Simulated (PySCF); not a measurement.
## Single-point calculation, with input and output: CH$_{3}$BO

- system: CH$_{3}$BO (Borane carbonyl), multiplicity 3
- method: RPA (PBE)/def2-TZVP, UKS (PySCF 2.14.0)

The geometry is that of the parent species in another charge or spin state. The geometry comes from this level: GFN2-xTB.

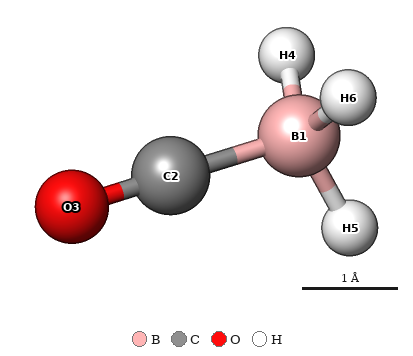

**Figure 1.** The structure (ball-and-stick view, seen at a tilt; atoms are numbered from 1 in the order of the input). Bond lengths as drawn: B–C 1.47 Å, B–H 1.19 Å and C–O 1.14 Å.

Input file (run.py)
```python
from pyscf import gto, dft
from pyscf.gw.urpa import URPA

system = gto.M(
    atom='mol.xyz',
    charge=0,
    basis='def2-tzvp',
    max_memory=1860,
    spin=2,
    verbose=4,
)

mf = dft.UKS(system, xc='pbe')
mf.grids.level = 5
mf.conv_tol = 1e-10
mf.kernel()
if not mf.converged:
    mf = mf.newton().run(mf.mo_coeff, mf.mo_occ)

rpa = URPA(mf, frozen=3)
rpa.kernel()
e_exx = mf.to_hf().energy_tot(mf.make_rdm1())
etot = e_exx + rpa.e_corr
print('E = %.10f Eh' % etot)
```

File mol.xyz
```
6
CH3BO
B     -0.267820     0.395530    -0.192970
C      0.482140    -0.749160     0.351570
O      1.081050    -1.621230     0.782350
H     -1.421210     0.151210    -0.065180
H      0.052740     0.493160    -1.331590
H      0.073090     1.330480     0.455820
```

Run as:
```bash
OMP_NUM_THREADS=1 python run.py
```

The program's output
```
PySCF version 2.14.0

[INPUT] num. atoms = 6
[INPUT] num. electrons = 22
[INPUT] charge = 0
[INPUT] spin (= nelec alpha-beta = 2S) = 2
[INPUT] symmetry False subgroup None
[INPUT] Mole.unit = angstrom
[INPUT] Symbol           X                Y                Z      unit          X                Y                Z       unit  Magmom
[INPUT]  1 B     -0.267820000000   0.395530000000  -0.192970000000 AA   -0.506106450681   0.747443374049  -0.364660450257 Bohr   0.0
[INPUT]  2 C      0.482140000000  -0.749160000000   0.351570000000 AA    0.911112553698  -1.415707223479   0.664371013613 Bohr   0.0
[INPUT]  3 O      1.081050000000  -1.621230000000   0.782350000000 AA    2.042888426961  -3.063680684929   1.478427233553 Bohr   0.0
[INPUT]  4 H     -1.421210000000   0.151210000000  -0.065180000000 AA   -2.685697665493   0.285745487295  -0.123172348799 Bohr   0.0
[INPUT]  5 H      0.052740000000   0.493160000000  -1.331590000000 AA    0.099664155810   0.931937335591  -2.516340410210 Bohr   0.0
[INPUT]  6 H      0.073090000000   1.330480000000   0.455820000000 AA    0.138120082444   2.514242814211   0.861374962099 Bohr   0.0

nuclear repulsion = 57.0839460434343
number of shells = 45
number of NR pGTOs = 162
number of NR cGTOs = 111
basis = def2-tzvp
ecp = {}

******** <class 'pyscf.dft.uks.UKS'> ********
method = UKS
initial guess = minao
damping factor = 0
level_shift factor = 0
DIIS = <class 'pyscf.scf.diis.CDIIS'>
diis_start_cycle = 1
diis_space = 8
diis_damp = 0
SCF conv_tol = 1e-10
SCF conv_tol_grad = None
SCF max_cycles = 50
direct_scf = True
direct_scf_tol = 1e-13
number electrons alpha = 12  beta = 10
XC library pyscf.dft.libxc version 7.0.0
    S. Lehtola, C. Steigemann, M. J.T. Oliveira, and M. A.L. Marques.,  SoftwareX 7, 1–5 (2018)
XC functionals = pbe
    J. P. Perdew, K. Burke, and M. Ernzerhof.,  Phys. Rev. Lett. 77, 3865 (1996)
    J. P. Perdew, K. Burke, and M. Ernzerhof.,  Phys. Rev. Lett. 78, 1396 (1997)
    J. P. Perdew, K. Burke, and M. Ernzerhof.,  Phys. Rev. Lett. 77, 3865 (1996)
    J. P. Perdew, K. Burke, and M. Ernzerhof.,  Phys. Rev. Lett. 78, 1396 (1997)
radial grids:
    Treutler-Ahlrichs [JCP 102, 346 (1995); DOI:10.1063/1.469408] (M4) radial grids

becke partition: Becke, JCP 88, 2547 (1988); DOI:10.1063/1.454033
pruning grids: <function nwchem_prune>
grids dens level: 5
symmetrized grids: False
atomic radii adjust function: <function treutler_atomic_radii_adjust>
small_rho_cutoff = 0
Set gradient conv threshold to 1e-05
tot grids = 199736
init E= -140.054455630551

WARN: alpha nocc = 12  HOMO -0.108094071065285 >= LUMO -0.107190879612361

WARN: beta  nocc = 10  HOMO -0.388312176755591 >= LUMO -0.388160555673889

WARN: HOMO -0.108094071065285 >= LUMO -0.388160555673889

cycle= 1 E= -139.528384460256  delta_E= 0.526  |g|= 0.445  |ddm|= 1.52
  alpha nocc = 12  HOMO = 0.00346065446803584  LUMO = 0.0342777161786904
  beta  nocc = 10  HOMO = -0.241842795212291  LUMO = -0.211441726698567

WARN: HOMO 0.00346065446803584 >= LUMO -0.211441726698567

cycle= 2 E= -138.549951565601  delta_E= 0.978  |g|= 1.39  |ddm|= 10.7
  alpha nocc = 12  HOMO = -0.0723046519316061  LUMO = -0.0173295816466315
  beta  nocc = 10  HOMO = -0.291286810952801  LUMO = -0.273867485389025

WARN: HOMO -0.0723046519316061 >= LUMO -0.273867485389025

cycle= 3 E= -139.562247577047  delta_E= -1.01  |g|= 0.272  |ddm|= 10.6
  alpha nocc = 12  HOMO = -0.0718414871329092  LUMO = -0.0164063944092166
  beta  nocc = 10  HOMO = -0.323901068614583  LUMO = -0.308459773514535

WARN: HOMO -0.0718414871329092 >= LUMO -0.308459773514535

cycle= 4 E= -139.578356729227  delta_E= -0.0161  |g|= 0.23  |ddm|= 0.974
  alpha nocc = 12  HOMO = -0.074982727004372  LUMO = -0.0163949304660882
  beta  nocc = 10  HOMO = -0.321968248906611  LUMO = -0.309731446005829

WARN: HOMO -0.074982727004372 >= LUMO -0.309731446005829

cycle= 5 E= -139.61260979289  delta_E= -0.0343  |g|= 0.121  |ddm|= 0.821
  alpha nocc = 12  HOMO = -0.0774532689709658  LUMO = -0.0165902996970004
  beta  nocc = 10  HOMO = -0.315197394635982  LUMO = -0.305550468837814

WARN: HOMO -0.0774532689709658 >= LUMO -0.305550468837814

cycle= 6 E= -139.626073389688  delta_E= -0.0135  |g|= 0.0456  |ddm|= 0.344
  alpha nocc = 12  HOMO = -0.0807673033263399  LUMO = -0.0161626238487216
  beta  nocc = 10  HOMO = -0.314885716437418  LUMO = -0.308376039249795

WARN: HOMO -0.0807673033263399 >= LUMO -0.308376039249795

cycle= 7 E= -139.623444694745  delta_E= 0.00263  |g|= 0.062  |ddm|= 0.191
  alpha nocc = 12  HOMO = -0.0813683015384932  LUMO = -0.0154751305251004
  beta  nocc = 10  HOMO = -0.320203905168662  LUMO = -0.308320184988717

WARN: HOMO -0.0813683015384932 >= LUMO -0.308320184988717

cycle= 8 E= -139.627707683296  delta_E= -0.00426  |g|= 0.018  |ddm|= 0.15
  alpha nocc = 12  HOMO = -0.0840227927933235  LUMO = -0.0166577467631264
  beta  nocc = 10  HOMO = -0.320050069735419  LUMO = -0.307948738802481

WARN: HOMO -0.0840227927933235 >= LUMO -0.307948738802481

cycle= 9 E= -139.627967215959  delta_E= -0.00026  |g|= 0.00814  |ddm|= 0.0431
  alpha nocc = 12  HOMO = -0.0826984130218413  LUMO = -0.0153104780183888
  beta  nocc = 10  HOMO = -0.319784478902129  LUMO = -0.307507743165769

WARN: HOMO -0.0826984130218413 >= LUMO -0.307507743165769

cycle= 10 E= -139.628015645468  delta_E= -4.84e-05  |g|= 0.00392  |ddm|= 0.0189
  alpha nocc = 12  HOMO = -0.0829935489199762  LUMO = -0.0157239884962195
  beta  nocc = 10  HOMO = -0.32000944592056  LUMO = -0.307697000953815

WARN: HOMO -0.0829935489199762 >= LUMO -0.307697000953815

cycle= 11 E= -139.628019467466  delta_E= -3.82e-06  |g|= 0.00418  |ddm|= 0.0138
  alpha nocc = 12  HOMO = -0.0831038525425143  LUMO = -0.0157841567097918
  beta  nocc = 10  HOMO = -0.320126377062875  LUMO = -0.30775562942997

WARN: HOMO -0.0831038525425143 >= LUMO -0.30775562942997

cycle= 12 E= -139.628029977847  delta_E= -1.05e-05  |g|= 0.0034  |ddm|= 0.0107
  alpha nocc = 12  HOMO = -0.0830426461342277  LUMO = -0.0157392440644344
  beta  nocc = 10  HOMO = -0.320133765468003  LUMO = -0.307679922116587

WARN: HOMO -0.0830426461342277 >= LUMO -0.307679922116587

cycle= 13 E= -139.628044979146  delta_E= -1.5e-05  |g|= 0.00293  |ddm|= 0.0227
  alpha nocc = 12  HOMO = -0.0830181113973723  LUMO = -0.0156653716070956
  beta  nocc = 10  HOMO = -0.320281830525888  LUMO = -0.307610731200565

WARN: HOMO -0.0830181113973723 >= LUMO -0.307610731200565

cycle= 14 E= -139.628078675274  delta_E= -3.37e-05  |g|= 0.00239  |ddm|= 0.0657
  alpha nocc = 12  HOMO = -0.0831071111573785  LUMO = -0.0155206714763558
  beta  nocc = 10  HOMO = -0.320326452636858  LUMO = -0.307475945377971

WARN: HOMO -0.0831071111573785 >= LUMO -0.307475945377971

cycle= 15 E= -139.628107601135  delta_E= -2.89e-05  |g|= 0.00143  |ddm|= 0.0731
  alpha nocc = 12  HOMO = -0.0831053128952597  LUMO = -0.0155393403043718
  beta  nocc = 10  HOMO = -0.320323848934917  LUMO = -0.30748893366904

WARN: HOMO -0.0831053128952597 >= LUMO -0.30748893366904

cycle= 16 E= -139.62811271985  delta_E= -5.12e-06  |g|= 0.00116  |ddm|= 0.0169
  alpha nocc = 12  HOMO = -0.0828491017905932  LUMO = -0.0160463975319267
  beta  nocc = 10  HOMO = -0.320108079146021  LUMO = -0.307716794956962

WARN: HOMO -0.0828491017905932 >= LUMO -0.307716794956962

cycle= 17 E= -139.628115216216  delta_E= -2.5e-06  |g|= 0.00183  |ddm|= 0.0167
  alpha nocc = 12  HOMO = -0.0831201324292579  LUMO = -0.0155636335905562
  beta  nocc = 10  HOMO = -0.320333658543954  LUMO = -0.307524443903658

WARN: HOMO -0.0831201324292579 >= LUMO -0.307524443903658

cycle= 18 E= -139.62812710978  delta_E= -1.19e-05  |g|= 0.000974  |ddm|= 0.0606
  alpha nocc = 12  HOMO = -0.0831146575226711  LUMO = -0.0156543481101252
  beta  nocc = 10  HOMO = -0.320252703064679  LUMO = -0.307566790831961

WARN: HOMO -0.0831146575226711 >= LUMO -0.307566790831961

cycle= 19 E= -139.628129911578  delta_E= -2.8e-06  |g|= 0.000539  |ddm|= 0.0291
  alpha nocc = 12  HOMO = -0.0831329059827155  LUMO = -0.0156265654780015
  beta  nocc = 10  HOMO = -0.320250377398676  LUMO = -0.307564029691127

WARN: HOMO -0.0831329059827155 >= LUMO -0.307564029691127

cycle= 20 E= -139.628130543922  delta_E= -6.32e-07  |g|= 0.000553  |ddm|= 0.0198
  alpha nocc = 12  HOMO = -0.0830439198391417  LUMO = -0.0157760985107132
  beta  nocc = 10  HOMO = -0.320184592909896  LUMO = -0.307632076397724

WARN: HOMO -0.0830439198391417 >= LUMO -0.307632076397724

cycle= 21 E= -139.628130556907  delta_E= -1.3e-08  |g|= 0.000148  |ddm|= 0.00827
  alpha nocc = 12  HOMO = -0.0830569762975593  LUMO = -0.0157826744522254
  beta  nocc = 10  HOMO = -0.320181448773804  LUMO = -0.307641314426871

WARN: HOMO -0.0830569762975593 >= LUMO -0.307641314426871

cycle= 22 E= -139.628130754918  delta_E= -1.98e-07  |g|= 6.24e-05  |ddm|= 0.00925
  alpha nocc = 12  HOMO = -0.0830590227764461  LUMO = -0.015778873150623
  beta  nocc = 10  HOMO = -0.32017321741172  LUMO = -0.307642794815834

WARN: HOMO -0.0830590227764461 >= LUMO -0.307642794815834

cycle= 23 E= -139.628130787129  delta_E= -3.22e-08  |g|= 2.47e-05  |ddm|= 0.00607
  alpha nocc = 12  HOMO = -0.083058457269491  LUMO = -0.0157803338013238
  beta  nocc = 10  HOMO = -0.320174373575945  LUMO = -0.307643231804709

WARN: HOMO -0.083058457269491 >= LUMO -0.307643231804709

cycle= 24 E= -139.628130787278  delta_E= -1.49e-10  |g|= 1.29e-05  |ddm|= 0.00118
  alpha nocc = 12  HOMO = -0.0830591532393932  LUMO = -0.0157810749729421
  beta  nocc = 10  HOMO = -0.320173874829933  LUMO = -0.307644095275004

WARN: HOMO -0.0830591532393932 >= LUMO -0.307644095275004

cycle= 25 E= -139.628130787772  delta_E= -4.94e-10  |g|= 4.43e-06  |ddm|= 0.000666
  alpha nocc = 12  HOMO = -0.083058400055819  LUMO = -0.0157817651170902
  beta  nocc = 10  HOMO = -0.320173231485929  LUMO = -0.307644664527289

WARN: HOMO -0.083058400055819 >= LUMO -0.307644664527289

cycle= 26 E= -139.628130787773  delta_E= -6.82e-13  |g|= 1.56e-06  |ddm|= 6.92e-05
  alpha nocc = 12  HOMO = -0.0830587868366806  LUMO = -0.0157818494076771
  beta  nocc = 10  HOMO = -0.320173447471674  LUMO = -0.307644808177619
```

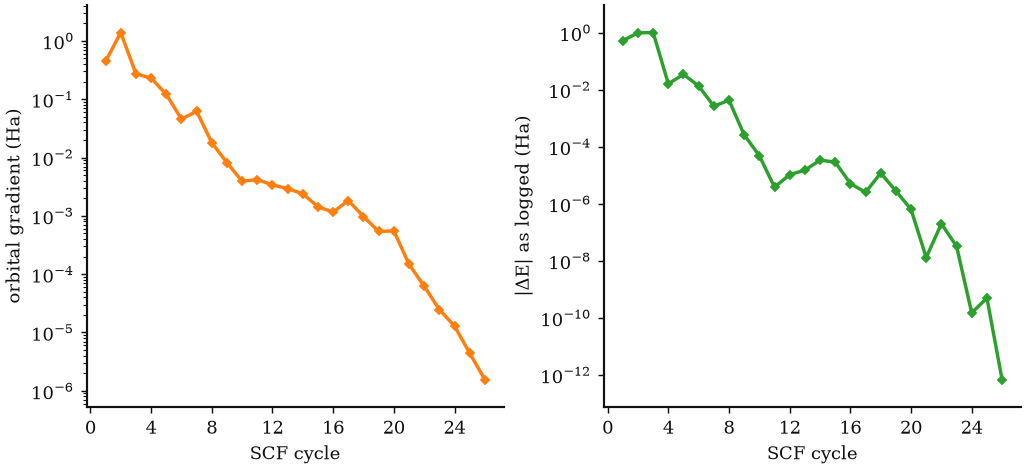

**Figure 2.** Convergence of the self-consistent field: orbital gradient and size of the energy change against the SCF cycle. The residual comes down, with one marked jump up, by a factor of about 3, at step 2.

```
WARN: HOMO -0.0830587868366806 >= LUMO -0.307644808177619

Extra cycle  E= -139.628130787768  delta_E= 4.89e-12  |g|= 3.69e-06  |ddm|= 7.11e-06
converged SCF energy = -139.628130787768  <S^2> = 2.0050251  2S+1 = 3.0033482

******** <class 'pyscf.gw.urpa.URPA'> ********
nocc = (np.int64(9), np.int64(7)), nmo = (108, 108)
frozen orbitals 3
mem_avail = 1557.87  mem_blk = 0.10  auxlen = 273

******** <class 'pyscf.df.df.DF'> ********
auxbasis = auxmol.basis = {'H': 'def2-tzvp-ri', 'B': 'def2-tzvp-ri', 'O': 'def2-tzvp-ri', 'C': 'def2-tzvp-ri'}
Lowest orbital energy difference: ( 2.3042e-02,  1.2529e-02)
E(URPA) = -139.731197058629  E_corr = -0.80636073199789  E_hf = -138.924836326631
E = -139.7312312950 Eh
```

Results in brief

| quantity | value |
| --- | --- |
| outcome | converged |
| total energy | −139.731231 hartree |
| SCF energy | −139.628131 hartree |
| correlation energy | −0.806361 hartree |
| basis functions | 111 |
| ⟨S²⟩ | 2.005 |
| hardware | 1 thread of Arm Neoverse V1, 24 GiB of memory available, shared host |
| wall time | 63 s |
| peak memory | 0.59 GiB |

Notes

Further notes kept with the run: logged alpha LUMO and gap are faulty.
